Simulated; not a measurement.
# Na_Zn in ZnO (P6_3mc), charge 0, part 2 of 2

Wanted: the geometry of Na_Zn at charge 0 in ZnO (P6_3mc), and the states that it brings. We take a cell of 72 host atoms with 1 Zn taken out and 1 Na put in.

Plane-wave PAW DFT, r2SCAN; relaxation and single points of a defect supercell.

So far: Set-up; Relaxing the atoms, r2SCAN.

### 2. Relaxing the atoms, r2SCAN (continued)

Level of this step: plane-wave PAW DFT, r2SCAN; relaxation of all atoms of a defect supercell; PAW set soft_1.

Relaxation path:

```
step  energy less that of the first step (eV)  largest force component (eV/Å)
   1                                   0.0000                          2.4790
   2                                  -1.0253                          1.4613
   3                                  -1.7142                          0.0959
   4                                  -1.7188                          0.0251
   5                                  -1.7192                          0.0084
```

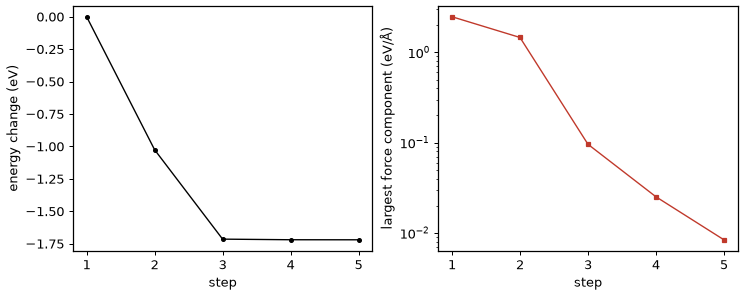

Energy and largest force along the relaxation.

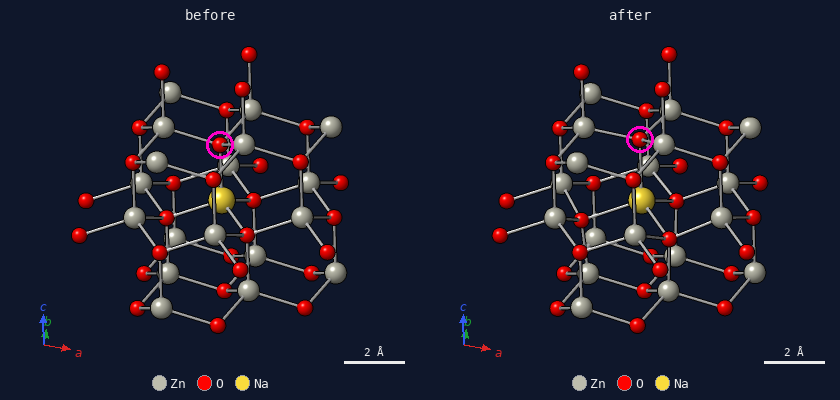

Before and after: the atoms that start within 5 Å of the centre. O40, which moves most, is ringed if it is among them.

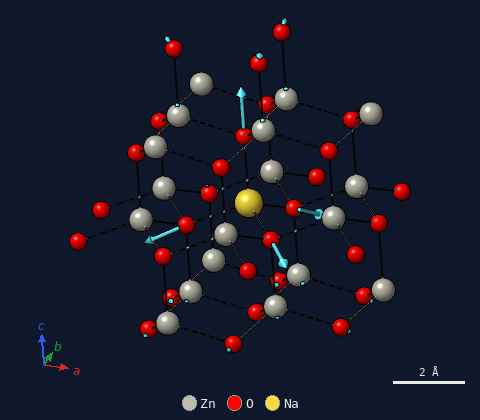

Displacements in the relaxation from the typed sites near the centre, exaggerated, the mean shift taken out; the longest in the cell stands for 0.22 Å.

The atoms that moved most (Å, from the sites as typed, ahead of the random displacement, the mean shift of all atoms taken out):

```
atom      dx      dy      dz  length
 O40   0.003  -0.003   0.216   0.216
 O35   0.165  -0.098  -0.076   0.206
 O43  -0.004   0.186  -0.078   0.202
 O11  -0.161  -0.086  -0.078   0.199
 O15  -0.021  -0.007   0.034   0.040
 O47  -0.003   0.021   0.033   0.040
 O39   0.016  -0.010   0.034   0.039
Zn34  -0.003   0.001  -0.031   0.031
```

The largest force component ends at 0.0084 eV/Å, within the tolerance of 0.02 eV/Å. The energy fell by 1.72 eV, counted from the randomly displaced start.

Neighbours of Na38 at the end:

```
atom  distance (Å)
 O43         2.171
 O11         2.171
 O35         2.177
 O40         2.191
Zn45         3.217
Zn13         3.221
Zn37         3.224
Zn41         3.228
 Zn9         3.228
Zn33         3.229
Zn70         3.232
Zn46         3.232
 Zn6         3.233
Zn14         3.234
Zn62         3.237
Zn30         3.241
```

### 3. Single point

Defect states can disperse in a cell of this size, so the energy is taken again at a 2×2×2 shifted mesh, on the relaxed structure. This run also reports how far each state near the gap is spread, and the spin density at the nuclei.

The sampling is now a 2×2×2 shifted mesh.

Contents of q0_M1.point/input.yaml:

```yaml
crystal:
  checkpoint: "../q0_M1.relax.run"
  host: checkpoint
basis:
  ecutwfc: 500
  xc_grid: 2
hamiltonian:
  xc: r2scan
  pseudopotentials: { kind: paw, paw: { folder: soft_1 } }
kpoints:
  mp_grid: { grid: [2, 2, 2], shift: [0.5, 0.5, 0.5] }
magnetization:
  spin_polarized: true
  initial_magnetization: 1
  spin_locking: { lock_magnetization: hard }
scf:
  occupations: { method: fermi_dirac, width: 0.01 }
  max_iter: 100
output:
  forces: true
  eigenvalues: true
  charged_corrections:
    epsilon: [5.3, 5.3, 5.34]
    static_epsilon: [10.07, 10.07, 10.93]
    defect_position: [0.444444, 0.555556, 0.500209]
  eigenstates: { localisation: true }
  populations: true
  efg: {}
  band_densities: [{ bands: [v1, v1] }, { bands: [c1, c1] }]
  write_density: true
  write_potential: true
  volumetric_format: npy
  elf: true
checkpoint:
  read: "../q0_M1.relax.run"
  write: "../q0_M1.point.run"
  compress: false
  write_wavefunctions: false
  write_every: 100000
```

Launch:

```console
$ dft run input.yaml --threads 8 --pin off --max-ram 15073MiB --backend cpu --events-out ev --progress --plain --runs-dir out
```

Numbers of over 12 decimals in the logs are rounded to 6 here.

What it wrote:

```text
[...]
crystal.checkpoint: the structure is that of <dir>, a `relax` run, at its step 5: its result, under r2scan at a charge of 0 e; 72 atoms read, 0 with a starting moment; crystal.structure_sha256 for this input is
[...]
Crystal: 72 atoms, lattice volume = 850.248 Å³
Basis set: ecut = 500 eV, 21561 PW (Γ), exchange–correlation on 144×144×160 points (8 copies of the dense FFT grid, shifted against one another)
Bands: 395, of which v1, the nominal top of the filled ones, is band 323 counted from 1 (322 counted from 0)
Symmetry: 1 space group operations
[...]
k-points: 4 of 8 (time reversal used)
[...]
Stability of the state it starts from, as read at its close in the collinear treatment: not read, because the mixer in use, unlike msr1, does not test its closes by its own steps (another_mixer); its run was given moments
Starting moments: Σ|m| = 1 μB on 72 of 72 sites; this step starts from the density that it was given
[...]
SCF iter   1: F=—  HF=-138378.770169 eV  |F-HF|=—  |Δ(HF+E_count)|=         —  Δρ=2.53e-3 (↑6.06e-4 ↓2.53e-3)  dr2=5.51e-2  dr2_τ=6.87e-4  dr2_m=1.43e-2  M=1.000 μB ∫|m|=1.221 μB  β_m=1.20  ethr=8.38e-6  ⟨swp⟩=4.5  Hψ=21023  notcnv=0
[...]
spin=Collinear: Kerker preconditioning applied to the charge; magnetization (m = ρ↑ − ρ↓) channel mixes plain (no charge-response kernel on spin).
SCF iter   2: F=—  HF=-138378.772098 eV  |F-HF|=—  |Δ(HF+E_count)|=   1.93e-3  Δρ=9.48e-4 (↑8.55e-4 ↓9.48e-4)  dr2=3.51e-2  dr2_τ=8.96e-5  dr2_m=1.41e-4  M=1.000 μB ∫|m|=1.220 μB  β_m=1.20  ethr=8.38e-6  ⟨swp⟩=2.4  Hψ=6227  notcnv=0  κ⁻¹=1.0e0(r=1)
[...]
SCF iter  17: F=-138378.774964 eV  HF=-138378.774964 eV  |F-HF|=1.89e-8  |Δ(HF+E_count)|=   8.65e-8  Δρ=1.46e-6 (↑1.46e-6 ↓1.37e-6)  dr2=5.15e-8  dr2_τ=2.97e-10  dr2_m=3.11e-10  M=1.000 μB ∫|m|=1.221 μB  ethr=1.55e-11  ⟨swp⟩=7.9  Hψ=17457  notcnv=0
SCF 1 converged in 17 iterations: F = -138378.774964 eV  dr2 = 5.15e-8
[...]
this state was not tested for a lower state beside it, because the mixer in use, unlike msr1, does not test its closes by its own steps (another_mixer; see scf.mixing.algorithm and scf.lower_state_search)
SCF converged after 17 iterations
Magnetization: 1.0000 μB (323.0000 up, 322.0000 down)
Absolute magnetization: 1.2265 μB (∫|ρ↑−ρ↓|, with the PAW one-centre terms)
[...]
Per-site moments (μB) at R_I (Å): [(0.0054374, 0.809769), (0.0044798, 0.808477), (0.023197, 0.811024), [... 69 left out ...]
Free energy (F): -138378.774964 eV
[...]
Internal energy: -138378.768223 eV  (E = F + TS)
E sigma→0 (E₀):  -138378.771593 eV
Entropy (-TS):   -0.006740 eV (-0.094 meV/atom)
Fermi energy:    6.700103 (↑ 7.804312, ↓ 6.689276) eV
[...]
--- Forces (eV/Å), atoms counted from 1 ---
  atom   1  Zn     0.04224619     0.00590482     0.01528602
  atom   2  Zn     0.00946656     0.00245392     0.00314657
  [... 6 atoms left out ...]
  atom   9  Zn     0.02232253     0.00566217     0.00245509
  [... 1 atom left out ...]
  atom  11  O      0.02223141    -0.04374461     0.00900657
  [... 1 atom left out ...]
  atom  13  Zn    -0.00378411     0.02991385     0.00205869
  [... 19 atoms left out ...]
  atom  33  Zn     0.03015176    -0.01294189     0.05903937
  [... 1 atom left out ...]
  atom  35  O     -0.01809612     0.01591238    -0.01069598
  [... 1 atom left out ...]
  atom  37  Zn     0.00321635     0.00046247    -0.01241435
  atom  38  Na     0.02820706    -0.01924372    -0.01984155
  [... 1 atom left out ...]
  atom  40  O     -0.01960822     0.00481926     0.02431552
  [... 2 atoms left out ...]
  atom  43  O      0.05526503    -0.00190098    -0.00048239
  [... 1 atom left out ...]
  atom  45  Zn    -0.02790023     0.00222854     0.00280075
  [... 27 atoms left out ...]
  max |Σ_I F_I| component: 2.54e-2 eV/Å
--- PAW observables at the nuclei: V_zz in 10²¹ V/m², potentials from the cell's mean, atoms counted from 1 ---
  [... 16 lines on atoms farther from the defect left out ...]
  atom   9  Zn V_zz =    -2.017282   η = 0.2377   by run symmetry: allowed
            electrostatic potential = -3945.662709 V   contact ρ = 169865.957944 e/Å³   contact ρ_s (e/Å³): all electrons -0.187226, valence -0.172136
  [... 2 lines on atoms farther from the defect left out ...]
  atom  11  O  V_zz =    -5.765360   η = 0.0501   by run symmetry: allowed
[...]
atom  13  Zn V_zz =    -2.525451   η = 0.2192   by run symmetry: allowed
[...]
atom  33  Zn V_zz =    -2.052023   η = 0.1501   by run symmetry: allowed
[...]
atom  35  O  V_zz =    -5.944722   η = 0.1020   by run symmetry: allowed
[...]
atom  37  Zn V_zz =    -2.537736   η = 0.1662   by run symmetry: allowed
[...]
atom  38  Na V_zz =    +0.070754   η = 0.4621   by run symmetry: allowed
[...]
atom  40  O  V_zz =    -6.671825   η = 0.0302   by run symmetry: allowed
[...]
atom  43  O  V_zz =    -5.763534   η = 0.0494   by run symmetry: allowed
[...]
atom  45  Zn V_zz =    -2.577912   η = 0.1989   by run symmetry: allowed
[...]
--- Band table (eV; the first three rows and the last of 8) ---
[...]
[... further k-points left out ...]
--- Löwdin populations: 72 sites ---
  site symbol       q [e]    m [muB]
     0     Zn     10.5143     0.0026
     1     Zn     10.5137     0.0022
  [... 6 atoms left out ...]
     8     Zn     10.5063     0.0055
  [... 1 atom left out ...]
    10      O      7.2904     0.0649
  [... 1 atom left out ...]
    12     Zn     10.5095     0.0039
  [... 19 atoms left out ...]
    32     Zn     10.5055     0.0058
  [... 1 atom left out ...]
    34      O      7.2882     0.0698
  [... 1 atom left out ...]
    36     Zn     10.5093     0.0039
    37     Na      8.3086    -0.0026
  [... 1 atom left out ...]
    39      O      7.3040     0.0305
  [... 2 atoms left out ...]
    42      O      7.2903     0.0654
  [... 1 atom left out ...]
    44     Zn     10.5095     0.0039
  [... 27 atoms left out ...]
  spilling = 0.009050 (of n_electrons = 645.000000)
--- Band densities, each state counted as filled ---
  window                                       electrons  max residual (eV)  cut levels
  bands: [v1, v1]                    1.000000 + 1.000000             7.9e-5           0
  bands: [c1, c1]                    1.000000 + 1.000000             2.4e-4           0
```

It took 6.1 min on 8 threads of Arm Neoverse V1, shared host; peak memory 10 GiB.

Under r2SCAN at a 2×2×2 shifted mesh the largest force component on this structure is 0.07 eV/Å.

States next to the filling edge at the first k-point, on the run's own zero (eigenstates.tsv). The participation number counts the atoms that a state is spread over, of 72; bands count from 0.

```
spin  band  energy (eV)  occupation  participation  largest share on  share
down   317        6.397        1.00           49.5               O40   0.05
down   318        6.420        1.00           49.8               O40   0.05
down   319        6.432        1.00           48.8               O11   0.06
down   320        6.517        1.00           40.0               O11   0.06
down   321        6.582        1.00           50.7               O40   0.05
down   322        6.686        0.59           30.8               O35   0.10
down   323        9.506        0.00           70.3               O24   0.02
down   324       10.349        0.00           59.0              Zn29   0.02
down   325       10.434        0.00           59.0              Zn34   0.03
down   326       10.675        0.00           68.3               Zn1   0.02
down   327       11.276        0.00           56.9               O32   0.03
  up   317        6.355        1.00           51.3               O40   0.05
  up   318        6.374        1.00           50.1               O35   0.05
  up   319        6.387        1.00           42.4               O11   0.06
  up   320        6.443        1.00           41.3               O35   0.06
  up   321        6.540        1.00           54.1               O40   0.05
  up   322        6.611        1.00           48.7               O35   0.06
  up   323        9.485        0.00           70.4               O24   0.02
  up   324       10.330        0.00           59.1              Zn29   0.02
  up   325       10.413        0.00           59.0              Zn34   0.03
  up   326       10.657        0.00           68.3               Zn1   0.02
  up   327       11.259        0.00           56.9               O32   0.02
```

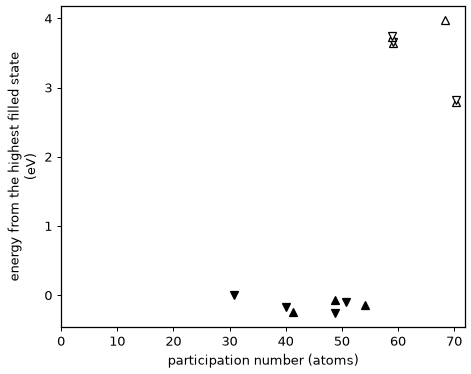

States next to the filling edge at the first k-point: energy against spread. Filled marks are occupied, open marks empty; triangles up and down are the spins.

Valence electrons by atom (Löwdin), nearest atoms first, with the excess over far atoms of the same element, which can also hold differences between inequivalent host sites (the log counts sites from 0):

```
atom  distance from the centre (Å)  electrons  excess
Na38                          0.00      8.309       -
 O11                          2.17      7.290  -0.018
 O43                          2.17      7.290  -0.018
 O35                          2.18      7.288  -0.020
 O40                          2.19      7.304  -0.004
Zn45                          3.22     10.510  -0.004
Zn13                          3.22     10.509  -0.004
Zn37                          3.22     10.509  -0.004
```

The largest moments in the atoms' spheres: O35 0.06, O43 0.05, O11 0.05, O27 0.04, O59 0.04, O51 0.04 μB.

Isotropic hyperfine couplings from the contact spin densities (Fermi contact term with core polarisation, no dipolar part), the largest:

```
atom  isotope  distance from the centre (Å)  contact spin density (e/Å³)  A (MHz)
Zn30     67Zn                          3.24                       -0.250    -10.4
Zn62     67Zn                          3.24                       -0.249    -10.3
Zn46     67Zn                          3.23                       -0.244    -10.1
Zn14     67Zn                          3.23                       -0.242    -10.0
Zn70     67Zn                          3.23                       -0.236     -9.8
 Zn6     67Zn                          3.23                       -0.236     -9.8
Zn54     67Zn                          5.60                       -0.199     -8.3
Zn33     67Zn                          3.23                       -0.193     -8.0
Zn41     67Zn                          3.23                       -0.188     -7.8
 Zn9     67Zn                          3.23                       -0.187     -7.8
```

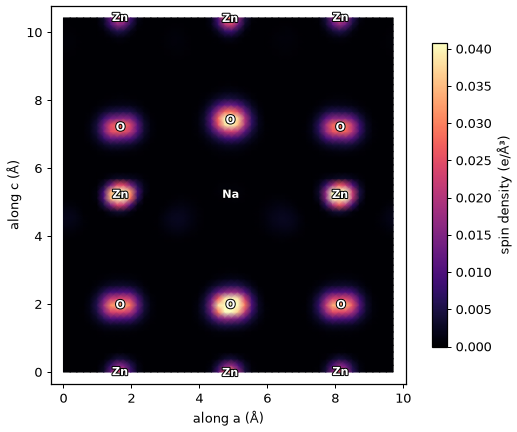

Spin density in the ac plane at fractional y = 0.556, through the centre, with atoms of Zn and O and Na within 0.45 Å of it.

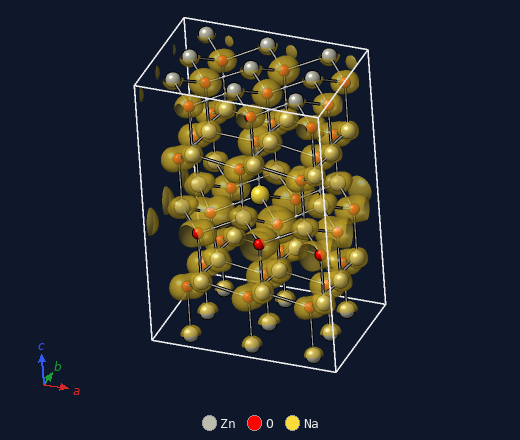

Surface of spin density = 0.0051 e/Å³, which holds about 70 % of the integral of its size.

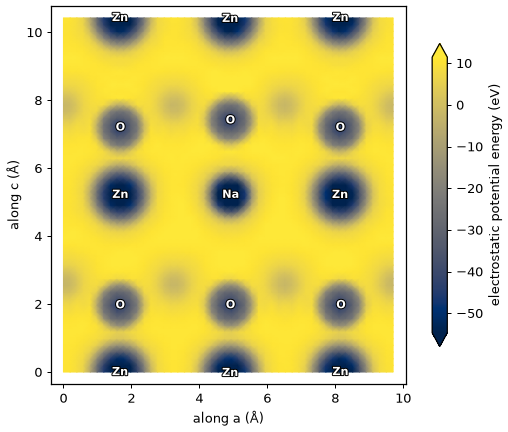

Electrostatic potential energy in the ac plane at fractional y = 0.556, through the centre, with atoms of Zn and O and Na within 0.45 Å of it. With pseudopotentials it is smooth inside the atoms' cores, unlike the true potential.

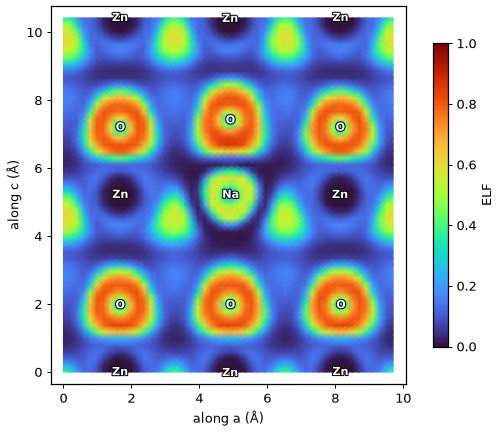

ELF in the ac plane at fractional y = 0.556, through the centre, with atoms of Zn and O and Na within 0.45 Å of it. It is the smooth field of the valence electrons, not physical close to the nuclei.

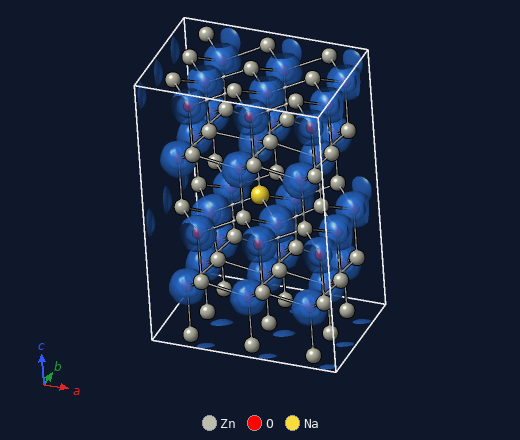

Surface of ELF = 0.78.

From the caveats of place-levels on the r2SCAN run of this state at a 2×2×2 shifted mesh, each cut to its opening words:

- charge 0 (1 μB): its moments are held at its close (magnetization.spin_locking), by a field of 0.011 eV a Bohr magneton, and its energy and levels are of the state that this [...]
- charge 0 (1 μB): flagged: stability check not made

### 4. Results

| Item | Value |
| --- | --- |
| charge | 0 |
| total moment | 1.00 μB, locked in the input |
| energy gained in the first finished relaxation of this state as set up | 1.72 eV, from the randomly displaced start |
| largest displacement from the ideal sites | 0.22 Å |
| neighbours of Na38 | O 2.17, O 2.17, O 2.18, O 2.19, Zn 3.22, Zn 3.22, Zn 3.22, Zn 3.23, Zn 3.23, Zn 3.23, Zn 3.23, Zn 3.23, Zn 3.23, Zn 3.23 Å |
| move of Na38 off its site | 0.00 Å |
| states at the filling edge | filled in part |
| largest moment in an atom's sphere | 0.06 μB on O35; 2 others come within a tenth of that |

At charge 0 the cell relaxes by 1.72 eV from its start (a figure that depends in part on that start) in its first finished relaxation; after the last one (r2SCAN) atoms stand up to 0.22 Å from the ideal sites. place-levels (r2SCAN) holds charge 0 at 1 μB, and puts (+1/0) at 0.00 eV (with band filling) and (0/−1) at 0.11 eV above the valence top, with a gap of 1.23 eV. The energy fell by 1.719 eV from the randomly displaced start; against the sites as typed, O40 ends farthest off, by 0.22 Å, once the mean shift is taken out. Under r2SCAN at a 2×2×2 shifted mesh, some levels at the filling edge are filled in part, under a smearing of 0.01 eV. Under r2SCAN the spin or a carrier reads as spread out; as far as it is, those hyperfine couplings shrink as the cell grows and aren't those of a centre alone. Limits: r2SCAN makes the gap too small and tends to spread out bound carriers.

[Logs are printed without paths, hosts, clocks, repeated set-up lines and the standing remarks that a program may print on its own settings, such as how far it seeks lower states.]

[Hosts, paths, dates, database ids (printed as entryN), source tags and the programs' standing remarks are cut or masked in the printed files.]

[A defect's name tells the site on which it was built; relaxed atoms can leave that site.]

[For some hosts the program warned that the k-mesh of the response run may be too coarse for force constants and the static dielectric constant; such warnings are not shown here.]
